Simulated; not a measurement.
# V_N (site 2) in Be3N2 (P6_3/mmc), charge 0, part 2 of 3

One charge state (0) of a vacancy in Be3N2 (P6_3/mmc), run in a cell of 120 host atoms with 1 N taken out.

Plane-wave PAW DFT, PBEsol; relaxation and single points of a defect supercell.

So far: The structure; Relaxation, PBEsol.

**3. Single point**

Level of this step: plane-wave PAW DFT, PBEsol; single point of a neutral defect supercell on the structure relaxed with PBEsol.

The relaxed structure is kept and the sampling changed to a 2×2×2 shifted mesh. This run also reports how far each state near the gap is spread, and the spin density at the nuclei.

The sampling is now a 2×2×2 shifted mesh.

q0_M1.point/input.yaml reads:

```yaml
crystal:
  checkpoint: "../q0_M1.relax.run"
  host: checkpoint
basis:
  ecutwfc: 420
  xc_grid: 2
hamiltonian:
  xc: pbesol
kpoints:
  mp_grid: { grid: [2, 2, 2], shift: [0.5, 0.5, 0.5] }
magnetization:
  spin_polarized: true
  initial_magnetization: 1
  spin_locking: { lock_magnetization: hard }
scf:
  occupations: { method: fermi_dirac, width: 0.01 }
  max_iter: 100
output:
  forces: true
  eigenvalues: true
  charged_corrections:
    epsilon: [4.54, 4.54, 5.47]
    static_epsilon: [11.71, 11.71, 32.82]
    defect_position: [0.5, 0.666667, 0.75]
  eigenstates: { localisation: true }
  populations: true
  efg: {}
  band_densities: [{ bands: [v1, v1] }, { bands: [c1, c1] }]
  write_density: true
  write_potential: true
  volumetric_format: npy
  elf: true
checkpoint:
  read: "../q0_M1.relax.run"
  write: "../q0_M1.point.run"
  compress: false
  write_wavefunctions: false
  write_every: 100000
```

The run is started by

```sh
$ dft run input.yaml --threads 4 --pin off --max-ram 7536MiB --backend cpu --events-out ev --progress --plain --runs-dir out
```

Numbers of over 12 decimals in the logs are rounded to 6 here.

Log:

```text
[...]
crystal.checkpoint: the structure is that of <dir>, a `relax` run, at its step 6: its result, under pbesol at a charge of 0 e; 119 atoms read, 0 with a starting moment; crystal.structure_sha256 for this input is
[...]
Crystal: 119 atoms, lattice volume = 812.349 Å³
Basis set: ecut = 420 eV, 15933 PW (Γ), exchange–correlation on 144×144×144 points (8 copies of the dense FFT grid, shifted against one another)
Bands: 309, of which v1, the nominal top of the filled ones, is band 190 counted from 1 (189 counted from 0)
Symmetry: 1 space group operations
[...]
k-points: 4 of 8 (time reversal used)
[...]
Starting moments: Σ|m| = 1 μB on 119 of 119 sites; this step starts from the density that it was given
[...]
SCF iter   6: F=-24422.407867 eV  HF=-24422.407867 eV  |F-HF|=3.46e-9  |Δ(HF+E_count)|=   2.97e-9  Δρ=5.00e-7 (↑3.43e-7 ↓5.00e-7)  dr2=4.89e-9  dr2_m=1.86e-10  M=1.000 μB ∫|m|=1.070 μB  ethr=7.54e-12  ⟨swp⟩=6.1  Hψ=9681  notcnv=0
SCF 1 converged in 6 iterations: F = -24422.407867 eV  dr2 = 4.89e-9
[...]
SCF converged after 6 iterations
Stability checked in part: among states of this total moment the steps that led to this state did not find it unstable. No probe was made; neither looks for a lower state of another moment (fixed_total_moment; see scf.lower_state_search)
Magnetization: 1.0000 μB (190.0000 up, 189.0000 down)
Absolute magnetization: 1.0717 μB (∫|ρ↑−ρ↓|, with the PAW one-centre terms)
[...]
Per-site moments (μB) at R_I (Å): [(0.000146984, 0.689995), (0.000148134, 0.690122), (0.000148491, 0.690107), [... 116 left out ...]
Free energy (F): -24422.407867 eV
[...]
Internal energy: -24422.407867 eV  (E = F + TS)
E sigma→0 (E₀):  -24422.407867 eV
Fermi energy:    10.655554 (↑ 11.057252, ↓ 9.303054) eV
[...]
--- Forces (eV/Å), atoms counted from 1 ---
  atom   1  Be    -0.00348787    -0.01161724    -0.00364090
  atom   2  Be     0.01394575    -0.00218488    -0.00001646
  [... 45 atoms left out ...]
  atom  48  Be    -0.00523392     0.01657311     0.00262329
  [... 10 atoms left out ...]
  atom  59  N      0.02307501    -0.01494913    -0.00452025
  atom  60  N      0.00199521     0.01039537    -0.00146651
  [... 28 atoms left out ...]
  atom  89  N      0.00302766    -0.00815603     0.00020593
  [... 4 atoms left out ...]
  atom  94  Be     0.00573519     0.00889619    -0.01375727
  [... 2 atoms left out ...]
  atom  97  Be     0.00719420     0.01332534     0.01508312
  [... 8 atoms left out ...]
  atom 106  Be     0.00395103     0.00906972    -0.00069651
  atom 107  Be     0.00814523     0.01446324    -0.00764169
  [... 10 atoms left out ...]
  atom 118  N     -0.00023980     0.01024153     0.01204925
  atom 119  N     -0.00940928    -0.01048111     0.00715046
  max |Σ_I F_I| component: 2.51e-5 eV/Å
--- PAW observables at the nuclei: V_zz in 10²¹ V/m², potentials from the cell's mean, atoms counted from 1 ---
  [... 94 lines on atoms farther from the defect left out ...]
  atom  48  Be V_zz =    +0.830002   η = 0.4330   by run symmetry: allowed
            electrostatic potential = -244.211013 V   contact ρ = 235.906185 e/Å³   contact ρ_s (e/Å³): all electrons -0.027625, valence +0.002006
  [... 20 lines on atoms farther from the defect left out ...]
  atom  59  N  V_zz =    -2.050517   η = 0.8395   by run symmetry: allowed
[...]
atom  60  N  V_zz =    -2.040891   η = 0.8419   by run symmetry: allowed
[...]
atom  89  N  V_zz =    -2.043976   η = 0.8360   by run symmetry: allowed
[...]
atom  94  Be V_zz =    -0.235726   η = 0.0139   by run symmetry: allowed
[...]
atom  97  Be V_zz =    -0.240198   η = 0.0303   by run symmetry: allowed
[...]
atom 106  Be V_zz =    +0.831971   η = 0.4384   by run symmetry: allowed
[...]
atom 107  Be V_zz =    +0.828827   η = 0.4310   by run symmetry: allowed
[...]
atom 118  N  V_zz =    -2.041288   η = 0.8453   by run symmetry: allowed
[...]
atom 119  N  V_zz =    -2.043627   η = 0.8336   by run symmetry: allowed
[...]
--- Band table (eV; the first three rows and the last of 8) ---
[...]
[... further k-points left out ...]
--- Löwdin populations: 119 sites ---
  site symbol       q [e]    m [muB]
     0     Be      0.5215     0.0001
     1     Be      0.5216     0.0001
  [... 45 atoms left out ...]
    47     Be      0.7362     0.0005
  [... 10 atoms left out ...]
    58      N      6.8629    -0.0019
    59      N      6.8626    -0.0020
  [... 28 atoms left out ...]
    88      N      6.8629    -0.0020
  [... 4 atoms left out ...]
    93     Be      0.7931     0.1743
  [... 2 atoms left out ...]
    96     Be      0.7943     0.1749
  [... 8 atoms left out ...]
   105     Be      0.7355     0.0004
   106     Be      0.7360     0.0005
  [... 10 atoms left out ...]
   117      N      6.8626    -0.0020
   118      N      6.8627    -0.0020
  spilling = 0.051190 (of n_electrons = 379.000000)
--- Band densities, each state counted as filled ---
  window                                       electrons  max residual (eV)  cut levels
  bands: [v1, v1]                    1.000000 + 1.000000             2.2e-4           0
  bands: [c1, c1]                    1.000000 + 1.000000             1.3e-4           0
```

Run time: 4.8 min. Hardware: 4 threads of Arm Neoverse V2, shared host; peak memory 5.1 GiB; 17 min of CPU time.

Under PBEsol at a 2×2×2 shifted mesh the largest force component on this structure is 0.04 eV/Å.

States next to the filling edge at the first k-point, on the run's own zero (eigenstates.tsv). The participation number counts the atoms that a state is spread over, of 119; bands count from 0.

| spin | band | energy (eV) | occupation | participation | largest share on | share |
| --- | --- | --- | --- | --- | --- | --- |
| down | 183 | 7.167 | 1.00 | 59.8 | N26 | 0.04 |
| down | 184 | 7.221 | 1.00 | 53.8 | N26 | 0.05 |
| down | 185 | 7.279 | 1.00 | 64.4 | N115 | 0.03 |
| down | 186 | 7.321 | 1.00 | 56.6 | N116 | 0.03 |
| down | 187 | 7.561 | 1.00 | 61.3 | N26 | 0.03 |
| down | 188 | 7.640 | 1.00 | 21.5 | Be107 | 0.10 |
| down | 189 | 10.927 | 0.00 | 14.9 | Be97 | 0.14 |
| down | 190 | 12.192 | 0.00 | 106.1 | Be14 | 0.02 |
| down | 191 | 12.223 | 0.00 | 84.5 | Be106 | 0.02 |
| down | 192 | 12.300 | 0.00 | 93.7 | Be107 | 0.03 |
| down | 193 | 12.764 | 0.00 | 64.4 | Be107 | 0.06 |
| up | 184 | 7.213 | 1.00 | 53.2 | N87 | 0.05 |
| up | 185 | 7.271 | 1.00 | 65.4 | N115 | 0.03 |
| up | 186 | 7.318 | 1.00 | 56.5 | N116 | 0.04 |
| up | 187 | 7.453 | 1.00 | 29.8 | Be107 | 0.08 |
| up | 188 | 7.558 | 1.00 | 61.2 | N26 | 0.03 |
| up | 189 | 10.391 | 1.00 | 13.0 | Be97 | 0.15 |
| up | 190 | 12.153 | 0.00 | 106.7 | Be94 | 0.02 |
| up | 191 | 12.163 | 0.00 | 79.3 | Be106 | 0.03 |
| up | 192 | 12.251 | 0.00 | 91.3 | Be107 | 0.02 |
| up | 193 | 12.651 | 0.00 | 47.2 | Be107 | 0.08 |
| up | 194 | 12.684 | 0.00 | 49.9 | Be48 | 0.06 |

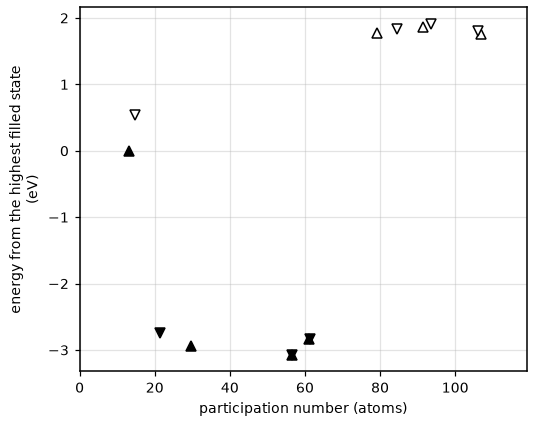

States next to the filling edge at the first k-point: energy against spread. Filled marks are occupied, open marks empty; triangles up and down are the spins.

Under PBEsol at the first k-point of a 2×2×2 shifted mesh, the highest filled state is spin up, spread over 13 of 119 atoms, and the lowest empty one, 0.54 eV above it, is spin down, spread over 15 of 119 atoms.

Valence electrons by atom (Löwdin), nearest atoms first, with the excess over far atoms of the same element, which can also hold differences between inequivalent host sites (the log counts sites from 0):

| atom | distance from the centre (Å) | electrons | excess |
| --- | --- | --- | --- |
| Be107 | 1.44 | 0.736 | 0.216 |
| Be48 | 1.44 | 0.736 | 0.216 |
| Be106 | 1.45 | 0.736 | 0.215 |
| Be97 | 1.82 | 0.794 | 0.274 |
| Be94 | 1.83 | 0.793 | 0.273 |
| N89 | 2.77 | 6.863 | 0.031 |
| N60 | 2.77 | 6.863 | 0.031 |
| N119 | 2.77 | 6.863 | 0.031 |

The largest moments in the atoms' spheres: Be97 0.06, Be94 0.06, N112 0.02, N54 0.02, N113 0.02, N51 0.02 μB.

Isotropic hyperfine couplings from the contact spin densities (Fermi contact term with core polarisation, no dipolar part), the largest:

| atom | isotope | distance from the centre (Å) | contact spin density (e/Å³) | A (MHz) |
| --- | --- | --- | --- | --- |
| Be97 | 9Be | 1.82 | 0.397 | -37.0 |
| Be94 | 9Be | 1.83 | 0.394 | -36.7 |
| N54 | 14N | 2.98 | 0.173 | 8.3 |
| N112 | 14N | 2.97 | 0.172 | 8.2 |
| N110 | 14N | 2.97 | 0.172 | 8.2 |
| N51 | 14N | 2.97 | 0.171 | 8.2 |
| N113 | 14N | 2.97 | 0.170 | 8.2 |
| N109 | 14N | 2.97 | 0.170 | 8.1 |
| Be106 | 9Be | 1.45 | -0.0278 | 2.6 |
| Be107 | 9Be | 1.44 | -0.0278 | 2.6 |

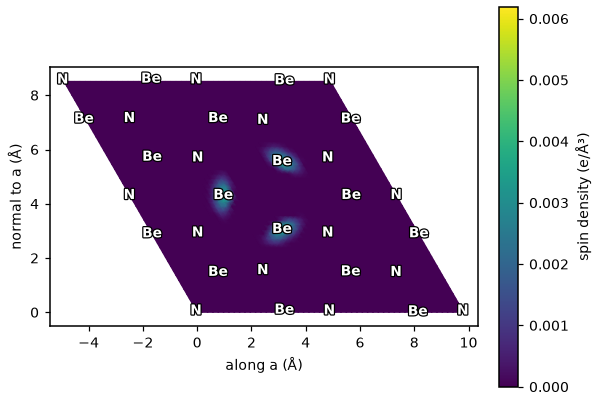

Spin density in the ab plane at fractional z = 0.750, through the centre, with atoms of Be and N within 0.45 Å of it.

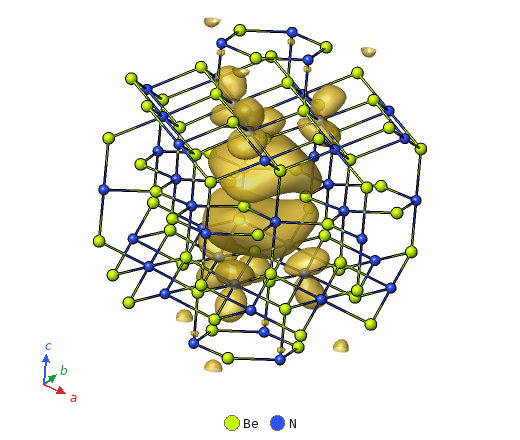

Surface of spin density = 0.0067 e/Å³, which holds about 70 % of the integral of its size. Atoms within 5.5 Å of the centre are drawn.

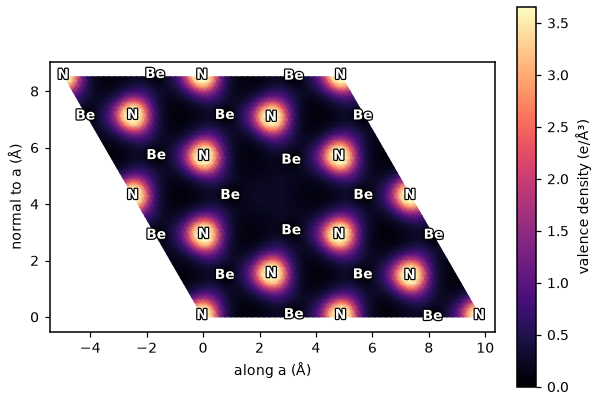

Valence density in the ab plane at fractional z = 0.750, through the centre, with atoms of Be and N within 0.45 Å of it. It is the smooth field of the valence electrons, not physical close to the nuclei.

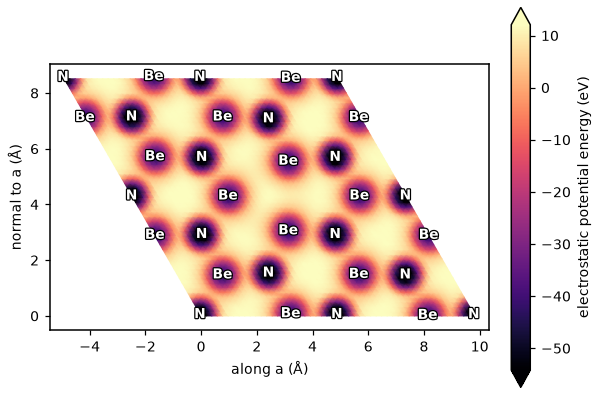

Electrostatic potential energy in the ab plane at fractional z = 0.750, through the centre, with atoms of Be and N within 0.45 Å of it. With pseudopotentials it is smooth inside the atoms' cores, unlike the true potential.

(Part 2 of 3 ends here.)

[Logs are printed without paths, hosts, clocks, repeated set-up lines and the standing remarks that a program may print on its own settings, such as how far it seeks lower states.]

[Hosts, paths, dates, database ids (printed as entryN), source tags and the programs' standing remarks are cut or masked in the printed files.]

[A defect's name tells the site on which it was built; relaxed atoms can leave that site.]

[For some hosts the program warned that the k-mesh of the response run may be too coarse for force constants and the static dielectric constant; such warnings are not shown here.]
